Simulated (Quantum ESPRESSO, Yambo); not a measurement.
# MoS2 (R3m): Bethe-Salpeter spectra with Yambo, part 2 of 3

Wanted: excitons and ε₂ of MoS2 (R3m), with cost.

Quantum ESPRESSO 7.5 and Yambo 5.3.0; PBE and many-body steps on it, plane waves. Known limits of the many-body steps: not at the basis limit; no spin-orbit coupling in some runs; bindings not settled in the k mesh.

So far. Step 4 (Screening and self-energy, 4×4×4 mesh, 133 bands …): The gap on the mesh goes from 1.22 eV to 1.76 eV, a correction of +0.54 eV. Step 5 (Empty states on the mesh, 4×4×4 mesh, 50 bands): On this mesh the gap is 1.202 eV.

### 7. Excitons

Light makes an electron and a hole together. The Bethe-Salpeter equation adds their screened attraction and their exchange, in a window of bands around the gap.

This step: Bethe-Salpeter equation on PBE with a scissors shift with spin-orbit coupling, plane waves, norm-conserving pseudopotentials.

The input, bse3.in:

```
optics
bss
bse
em1s
dipoles
rim_cut
RandQpts= 1000000
RandGvec= 1 RL
Chimod= "HARTREE"
BSKmod= "SEX"
BSEmod= "resonant"
BSSmod= "d"
BSENGexx= 20 Ry
BSENGBlk= 4 Ry
% BSEQptR
 1 | 1 |
%
% BSEBands
 23 | 34 |
%
% BEnRange
 0 | 5 | eV
%
% BDmRange
 0.1 | 0.1 | eV
%
BEnSteps= 101
% BLongDir
 1 | 0 | 0 |
%
% BndsRnXs
 9 | 50 |
%
NGsBlkXs= 4 Ry
% LongDrXs
 1 | 1 | 1 |
%
% KfnQP_E
 0.484 | 1.0 | 1.0 |
%
WRbsWF
FFTGvecs= 32 Ry
```

Run with:

```console
> OMP_NUM_THREADS=2 mpirun -n 2 yambo -F bse3.in -J bse3 -C bse3 > bse3.log
```

The program printed:

```text
 Yambo, version 5.3.0

 [02] CORE Variables Setup
 =========================

  [... cell, symmetries and grids as in the set-up ...]

  [02.05] Energies & Occupations
  ==============================

  [X] === General ===
  [X] Electronic Temperature                        :  0.000000  0.000000 [eV K]
  [X] Bosonic    Temperature                        :  0.000000  0.000000 [eV K]
  [X] Finite Temperature mode                       : no
  [X] El. density                                   :  0.48887E+24 [cm-3]
  [X] Fermi Level                                   :  11.13720 [eV]

  [X] === Gaps and Widths ===
  [X] Conduction Band Min                           :  1.202416 [eV]
  [X] Valence Band Max                              :  0.000000 [eV]
  [X] Filled Bands                                  :  26
  [X] Empty Bands                                   :   27   50
  [X] Direct Gap                                    :  2.124227 [eV]
  [X] Direct Gap localized at k                     :  13
  [X] Indirect Gap                                  :  1.202416 [eV]
  [X] Indirect Gap between kpts                     :  13   6
  [X] Last valence band width                       :  1.498102 [eV]
  [X] 1st conduction band width                     :  0.921810 [eV]

 [03] Transferred momenta grid and indexing
 ==========================================

 [BZ sampling] Q-grid is User defined and/or read from the database

 IBZ Q-points                                      :  13
 BZ  Q-points                                      :   64

 K/Q-points units:
 rlu = crystal or reduced units; cc = cartesian coordinates; iku = interal k-units

 Q [ 1]         [rlu]:  0.000000  0.000000  0.000000
 Q [ 2]         [rlu]:  0.20796E-16  0.20796E-16  0.25000
 Q [ 3]         [rlu]: -0.39506E-16 -0.39506E-16 -0.50000
 Q [ 4]         [rlu]:  0.90844E-16  0.25000      0.25000
 Q [ 5]         [rlu]:  0.72093E-16  0.25000      0.50000
 Q [ 6]         [rlu]:  0.97055E-16  0.25000     -0.25000
 Q [ 7]         [rlu]: -0.18169E-15 -0.50000     -0.50000
 Q [ 8]         [rlu]:  0.250000  0.250000  0.250000
 Q [ 9]         [rlu]:  0.250000  0.250000  0.500000
 Q [10]         [rlu]:  0.250000  0.250000 -0.250000
 Q [11]         [rlu]:  0.250000  0.500000  0.500000
 Q [12]         [rlu]:  0.250000  0.500000  0.750000
 Q [13]         [rlu]: -0.500000 -0.500000 -0.500000

  [03.01] X + BSE indexes
  =======================

   [03.01.01] Sigma indexes
   ========================

 [04] Coloumb potential Random Integration (RIM)
 ===============================================

  [04.01] RIM initialization
  ==========================

  * Diagonal components only detected *

  8 x (sBL volume)        :  0.086392 [a.u.]
  sBZ random points       :  1000000
  Points outside the sBZ  :   7986638
  RL volume               :  0.691135 [a.u.]
  Integrated volume       :  0.692292 [a.u.]

  [04.02] RIM integrals
  =====================

  Gamma point sphere radius             :  0.080188 [a.u.]
  Points outside the sphere             :   806837
  [Int_sBZ(q=0) 1/q^2]*(Vol_sBZ)^(-1/3) =:  7.307761
                                 should be <:  7.795600

  Summary of Coulomb integrals for non-metallic bands |Q|[au] RIM/Bare

  Q [1] 0.100000E-4 0.937421 * Q [8] 0.135159 0.695778
  Q [13] 0.270319 0.897344 * Q [2] 0.307064 1.133254
  Q [4] 0.316824 1.110866 * Q [9] 0.353178 1.052893
  Q [11] 0.378157 1.032353 * Q [6] 0.526095 1.045051
  Q [5] 0.543179 1.037602 * Q [12] 0.591479 1.022843
  Q [10] 0.609150 1.033215 * Q [3] 0.614128 1.031725
  Q [7] 0.633649 1.026812

 [05] External/Internal QP corrections
 =====================================

 [QP_apply] Action to be applied: USER defined scissor

  [05.01]  QP corrections report
  ==============================

  [K+QP] === General ===
  [K+QP] Electronic Temperature                     :  0.000000  0.000000 [eV K]
  [K+QP] Bosonic    Temperature                     :  0.000000  0.000000 [eV K]
  [K+QP] Finite Temperature mode                    : no
[...]
[K+QP] Indirect Gap between kpts                  :  13   6
  [K+QP] Last valence band width                    :  1.498102 [eV]
  [K+QP] 1st conduction band width                  :  0.921810 [eV]

  [coarse-grid] Minimum Bare Gap        [ev]:  1.202416
  [coarse-grid] Minimum Gap Correction  [ev]:  0.484000

  Eqp @ K [ 1]
  -61.50259 -61.50259 -37.23141 -37.23141 -34.80967 -34.80967 -34.64065 -34.64065
  -15.01127 -15.01127 -13.34299 -13.34299  -6.91762  -6.91762  -3.31133  -3.31133
  -3.244136 -3.244135 -2.225347 -2.225346 -2.138872 -2.138872 -1.218771 -1.218770
  -1.190229 -1.190227  2.506489  2.506490  2.587682  2.587682  2.917692  2.917693
   2.917733  2.917734  6.072312  6.072312  8.581941  8.581942  9.120155  9.120156
   10.61543  10.61544  10.68911  10.68912  12.33598  12.33598  12.35002  12.35002
   13.45531  13.45532
  Eqp @ K [ 2]
[...]
12.94239  12.94273
  Eqp @ K [ 3]
[...]
14.42828  14.42830
  Eqp @ K [ 4]
[...]
13.38524  13.38947
  Eqp @ K [ 5]
[...]
12.99546  13.01731
  Eqp @ K [ 6]
[...]
12.72020  12.72625
  Eqp @ K [ 7]
[...]
16.74791  16.74822
  Eqp @ K [ 8]
[...]
12.82886  12.82887
  Eqp @ K [ 9]
[...]
12.98110  12.98143
[...]
-4.816490 -4.812172 -3.866894 -3.866813 -2.648939 -2.641630 -1.644768 -1.636826
  -1.333027 -1.331764  2.109774  2.114976  2.627756  2.633300  3.696361  3.717826
     [... 19 further rows ...]
   10.47746  10.47746  10.75637  10.75637  11.88577  11.88578  12.76787  12.76787
   12.78236  12.78236

 [06] Dipoles
 ============

  [06.01] Setup: observables and procedures
  =========================================

  [WARNING] [x,Vnl] slows the Dipoles computation. To neglect it rename the ns.kb_pp file

  [WARNING] [r,Vnl^pseudo] included in position and velocity dipoles.

  [WARNING] In case H contains other non local terms, these are neglected

 [07] Static Dielectric Matrix
 =============================

 [WR./bse3//ndb.em1s]------------------------------------------------------------
  Brillouin Zone Q/K grids (IBZ/BZ)                :   13   64   13   64
  RL vectors                                       :  1119 [WF]
  Coulomb cutoff potential                         : none
  Electronic Temperature                           :  0.000000 [K]
  Bosonic    Temperature                           :  0.000000 [K]
  Static diel. fun.  energies                      : Perdew, Burke & Ernzerhof(X)+Perdew, Burke & Ernzerhof(C)
  wavefunctions                                    : Perdew, Burke & Ernzerhof(X)+Perdew, Burke & Ernzerhof(C)
  Global Gauge                                     : length
  X matrix size                                    :   49
  X band range                                     :    9   50
  X e/h energy range                               : -1.000000 -1.000000 [eV]
  X Time ordering                                  : T
  X Hxc Kernel                                     : HARTREE
  X Drude frequency                                :  0.000000  0.000000
  X poles                                          :  100.0000 [o/o]
  RL vectors in the sum                            :  1119
  [r,Vnl] included                                 : yes
  Field direction                                  :  0.577350E-5  0.577350E-5  0.577350E-5
  BZ energy Double Grid                            : no
  BZ energy DbGd points                            : 0
  BZ Q point size factor                           : -1.000000
  X Optical Averaged directions                    : none

 [08] Bethe Salpeter Equation driver
 ===================================

  [08.01] Bethe Salpeter Equation @q1
  ===================================

   [08.01.01] Transition pre-analysis @q1
   ======================================

   [08.01.02] Transition Groups build-up @q1
   =========================================

   [BSK] Transition groups (total):  26
   [BSK] Size (resonant):  2048
   [BSK]         (total):  2048
   [BSK] N. of matrices :  1

   [08.01.03] Loading Dipoles @q1
   ==============================

   [08.01.04] Independent Particles properties @q1
   ===============================================

   ==========================================================

   [BSE] Exchange components :   563
   [BSE] Correlation components :    49   515

    [08.01.05.01] Screened interaction header I/O
    =============================================

    [08.01.05.02] Main kernel loop
    ==============================

    [08.01.05.03] Wave-Function Phases
    ==================================

    [BSE] WF phases found       :  68.37607 [o/o]

   [08.01.06] BSE solver(s) @q1
   ============================

   [08.01.07] Diago Solver @q1
   ===========================

 [11] Game Over & Game summary
```

Numbers from this step:

- transitions in the window: 2048
- direct gap of the transition levels: 2.608 eV
- lowest state: 2.279 eV
- first strong exciton (over a fiftieth of the strongest listed): 2.351 eV
- binding of the lowest state below the direct gap: 0.3291 eV
- Coulomb term of one mesh cell: 0.2580 eV

The binding is 1.3 times the screened Coulomb term of one mesh cell (0.26 eV), so it is not shown settled.

The lowest state lies at 2.279 eV, 0.329 eV under the direct gap.

Lines within 3 meV are set at the lowest of them, and the highest group, which the list may cut short, is left out; lines within 3 meV are set at the lowest of them, and the highest group, which the list may cut short, is left out. Exciton lines, with heights relative to the strongest:

```
position (eV)  lines merged  strength, relative
        2.279             2                 0.0
        2.289             2                 0.5
        2.351             2                  14
        2.361             2                 3.9
        2.417             2                 0.0
        2.437             2                  26
        2.463             2                 0.1
        2.470             2                 0.0
        2.478             2                  19
        2.486             1                 0.0
        2.489             2                 100
```

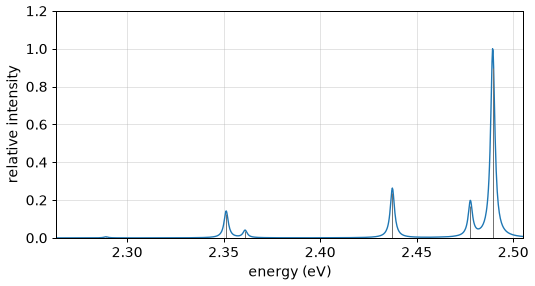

The exciton spectrum, broadened with Lorentzians of width 0.0026 eV; bars mark the lines.

The ε₂ has structure finer than the step of the table below, so its rows give means over 0.25 eV, whole bins alone (the curve runs from 0 to 5 eV). Peaks (eV: height): BSE 3.000: 45.0, 4.750: 15.8; no electron-hole interaction 3.450: 34.4.

Field along x; broadening 0.1 eV; transition window only. Limits: finite bands, cutoff and mesh; exciton not shown settled in the k mesh. ε₂ against photon energy; means over each step:

| photon energy (eV) | BSE | no electron-hole interaction |
| --- | --- | --- |
| 0.25 | 0.157 | 0.117 |
| 0.50 | 0.189 | 0.138 |
| 0.75 | 0.234 | 0.164 |
| 1.00 | 0.297 | 0.200 |
| 1.25 | 0.391 | 0.249 |
| 1.50 | 0.544 | 0.321 |
| 1.75 | 0.825 | 0.434 |
| 2.00 | 1.47 | 0.629 |
| 2.25 | 4.06 | 1.04 |
| 2.50 | 14.7 | 2.39 |
| 2.75 | 18.7 | 8.67 |
| 3.00 | 39.1 | 14.4 |
| 3.25 | 21.8 | 23.5 |
| 3.50 | 12.4 | 29.6 |
| 3.75 | 7.11 | 20.9 |
| 4.00 | 6.04 | 11.3 |
| 4.25 | 7.64 | 6.53 |
| 4.50 | 7.36 | 5.30 |
| 4.75 | 12.4 | 7.09 |

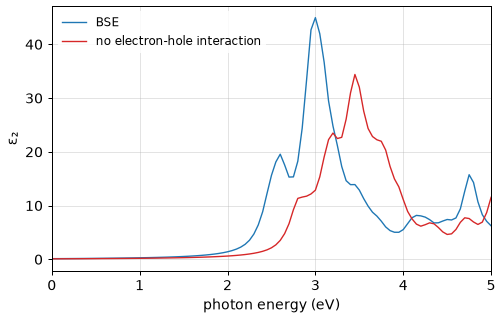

ε₂, plotted against photon energy.

### 8. Empty states on the mesh, 6×6×6 mesh, 50 bands

This step: Quantum ESPRESSO 7.5; DFT, PBE with spin-orbit coupling, plane waves, norm-conserving pseudopotentials.

The input, pw.in:

```
&control
  calculation = 'nscf'
  prefix = 'x'
  outdir = 'o'
  pseudo_dir = 'pseudo'
/
&system
  ibrav = 0
  nat = 3
  ntyp = 2
  ecutwfc = 72.0
  nbnd = 50
  force_symmorphic = .true.
  noncolin = .true.
  lspinorb = .true.
/
&electrons
  conv_thr = 1e-9
  electron_maxstep = 80
  diago_full_acc = .true.
  diago_thr_init = 5e-6
/
ATOMIC_SPECIES
  Mo 95.95 Mo.upf
  S 32.06 S.upf
CELL_PARAMETERS angstrom
  1.5800000000 0.9122134253 6.1500000000
  -1.5800000000 0.9122134253 6.1500000000
  -0.0000000000 -1.8244268506 6.1500000000
ATOMIC_POSITIONS crystal
  Mo 0.0000947593 0.0000947593 0.0000947593
  S 0.2486318087 0.2486318087 0.2486318087
  S 0.4182734320 0.4182734320 0.4182734320
K_POINTS automatic
  6 6 6 0 0 0
```

Run with:

```console
> OMP_NUM_THREADS=1 mpirun -n 4 pw.x -nk 4 -in pw.in > pw.out
```

The program printed:

```text
[banner, memory and clock lines left out]
Program PWSCF v.7.5 starts

     Atomic positions and unit cell read from directory:
     o/x.save/

     Message from routine setup:
     using ibrav=0 with symmetry is DISCOURAGED, use correct ibrav instead

     G-vector sticks info

     bravais-lattice index     =            0
     lattice parameter (alat)  =      12.1224  a.u.
     unit-cell volume          =     358.9025 (a.u.)^3
     number of atoms/cell      =            3
     number of atomic types    =            2
     number of electrons       =        26.00
[...]
24.1085  24.1085

          k = 0.0000-0.3907 0.0579 (  3686 PWs)   bands (ev):

[...]
23.3317  23.3456

          k = 0.0000-0.7814 0.1159 (  3714 PWs)   bands (ev):

[...]
14.4140  14.4176  18.0494  18.0536  18.6153  18.6364  18.8829  18.9151
    21.3558  21.3687  22.2313  22.2557  23.3214  23.3234  23.7978  23.8006
    24.1133  24.1143

          k = 0.0000 1.1720-0.1738 (  3714 PWs)   bands (ev):

     [... further k-points ...]

     highest occupied, lowest unoccupied level (ev):    11.1372   12.0357

     XML data file, pseudopotentials, collected wavefunctions
```

Run time: 76 s. Hardware: 4 MPI ranks; peak memory 0.52 GiB; 5 min of CPU time.

This step gave:

```yaml
gap: 0.8985 eV
k_of_the_valence_top: -0.5, -0.5, -0.5
k_of_the_conduction_bottom: 0, 0.1667, -0.1667
least_direct_gap: 1.672 eV
k_points_computed: 32
lowest_point_of_the_top_converged_band_above_the_valence_top: 11.86 eV
```

On this mesh the gap is 0.899 eV.

### 9. Conversion and set-up

This step: Yambo 5.3.0; conversion and set-up on PBE with spin-orbit coupling, plane waves, norm-conserving pseudopotentials.

Run with:

```console
> (cd o/x.save; p2y > p2y.log; mv SAVE ../..); yambo > setup.log
```

The program printed:

```text
 Yambo, version 5.3.0

 [02] CORE Variables Setup
 =========================

  [02.01] Unit cells
  ==================

  Cell kind             :  Unknown
  Atoms in the cell     :  Mo  S
  number of Mo atoms    :  1
  number of S  atoms    :  2

  List of atomic masses
  Mass of Mo    :  95.95000
  Mass of S     :  32.06000

  List of atomic coordinates    : [cc]
  Mo1       :  0.11423E-19  0.99745E-21  0.33038E-02  order 1
  S1       : -0.34058E-16  0.66085E-16   8.6687      order 2
  S2       :  0.79719E-16  0.25684E-16   14.583      order 3

[...]
Q [ 1]         [rlu]:  0.000000  0.000000  0.000000
 Q [ 2]         [rlu]:  0.14559E-16  0.76205E-17  0.16667
 Q [ 3]         [rlu]: -0.22220E-16 -0.36098E-16  0.33333
[...]
Q [ 8]         [rlu]:  0.94377E-16  0.16667     -0.33333
 Q [ 9]         [rlu]:  0.79673E-16  0.16667     -0.16667
 Q [10]         [rlu]:  0.51979E-16  0.33333      0.33333
     [... 20 further rows ...]
 Q [31]         [rlu]:  0.333333  0.500000  0.666667
 Q [32]         [rlu]: -0.500000 -0.500000 -0.500000

  [03.01] X indexes
  =================

   [03.01.01] Sigma indexes
   ========================

 [06] Game Over & Game summary
```

### 10. k mesh (6×6×6)

This step: Bethe-Salpeter equation on PBE with a scissors shift with spin-orbit coupling, plane waves, norm-conserving pseudopotentials.

bse5.in, as its differences from bse3.in of step 7:

```diff
@@ -18,6 +18,6 @@
 % BSEBands
- 23 | 34 |
+ 23 | 30 |
 %
 % BEnRange
- 0 | 5 | eV
+ 0 | 4 | eV
 %
@@ -26,3 +26,3 @@
 %
-BEnSteps= 101
+BEnSteps= 81
 % BLongDir
```

Run with:

```console
> OMP_NUM_THREADS=2 mpirun -n 2 yambo -F bse5.in -J bse5 -C bse5 > bse5.log
```

The program printed:

```text
 Yambo, version 5.3.0

 [02] CORE Variables Setup
 =========================

  [... cell, symmetries and grids as in the set-up ...]

  [02.05] Energies & Occupations
  ==============================

  [X] === General ===
  [X] Electronic Temperature                        :  0.000000  0.000000 [eV K]
  [X] Bosonic    Temperature                        :  0.000000  0.000000 [eV K]
  [X] Finite Temperature mode                       : no
  [X] El. density                                   :  0.48887E+24 [cm-3]
  [X] Fermi Level                                   :  11.13720 [eV]

  [X] === Gaps and Widths ===
  [X] Conduction Band Min                           :  0.898512 [eV]
  [X] Valence Band Max                              :  0.000000 [eV]
  [X] Filled Bands                                  :  26
  [X] Empty Bands                                   :   27   50
  [X] Direct Gap                                    :  1.671713 [eV]
  [X] Direct Gap localized at k                     :  25
  [X] Indirect Gap                                  :  0.898512 [eV]
  [X] Indirect Gap between kpts                     :   32    9
  [X] Last valence band width                       :  1.727148 [eV]
  [X] 1st conduction band width                     :  1.225715 [eV]

 [03] Transferred momenta grid and indexing
 ==========================================

 [BZ sampling] Q-grid is User defined and/or read from the database

 IBZ Q-points                                      :   32
 BZ  Q-points                                      :  216

 K/Q-points units:
 rlu = crystal or reduced units; cc = cartesian coordinates; iku = interal k-units

 Q [ 1]         [rlu]:  0.000000  0.000000  0.000000
 Q [ 2]         [rlu]:  0.14559E-16  0.76205E-17  0.16667
[...]
X matrix size                                    :   49
  X band range                                     :    9   50
  X e/h energy range                               : -1.000000 -1.000000 [eV]
  X Time ordering                                  : T
  X Hxc Kernel                                     : HARTREE
  X Drude frequency                                :  0.000000  0.000000
  X poles                                          :  100.0000 [o/o]
  RL vectors in the sum                            :  1119
  [r,Vnl] included                                 : yes
  Field direction                                  :  0.577350E-5  0.577350E-5  0.577350E-5
  BZ energy Double Grid                            : no
  BZ energy DbGd points                            : 0
  BZ Q point size factor                           : -1.000000
  X Optical Averaged directions                    : none

 [08] Bethe Salpeter Equation driver
 ===================================

  [08.01] Bethe Salpeter Equation @q1
  ===================================

   [08.01.01] Transition pre-analysis @q1
   ======================================

   [08.01.02] Transition Groups build-up @q1
   =========================================

   [BSK] Transition groups (total):   64
   [BSK] Size (resonant):   3456
   [BSK]         (total):   3456
   [BSK] N. of matrices :  1

   [08.01.03] Loading Dipoles @q1
   ==============================

   [08.01.04] Independent Particles properties @q1
   ===============================================

   ==========================================================

   [BSE] Exchange components :   563
   [BSE] Correlation components :    49   515

    [08.01.05.01] Screened interaction header I/O
    =============================================

    [08.01.05.02] Main kernel loop
    ==============================

    [08.01.05.03] Wave-Function Phases
    ==================================

    [BSE] WF phases found       :  83.59375 [o/o]

   [08.01.06] BSE solver(s) @q1
   ============================

   [08.01.07] Diago Solver @q1
   ===========================

 [11] Game Over & Game summary
```

This step gave:

```yaml
transitions_in_the_window: 3456
direct_gap_of_the_transition_levels: 2.156 eV
lowest_state: 1.808 eV
first_strong_exciton_over_a_fiftieth_of_the_strongest_listed: 1.824 eV
binding_of_the_lowest_state_below_the_direct_gap: 0.3472 eV
coulomb_term_of_one_mesh_cell: 0.1463 eV
```

The lowest state lies at 1.808 eV, 0.347 eV under the direct gap.

The window of bands is narrower than in the first exciton run, so this row is not like for like with it.

(Part 2 of 3 ends here.)

[Paths, hosts, dates, memory and timing lines, banners, echoed tables and standing remarks are left out of the program output.]

[Logs are printed without paths, hosts, clocks, repeated set-up lines and the standing remarks that a program may print on its own settings, such as how far it seeks lower states.]

[Runs of the session that timed out or met a known fault of the program may be left out.]

[Hosts, paths, dates, database ids (printed as entryN), source tags and the programs' standing remarks are cut or masked in the printed files.]
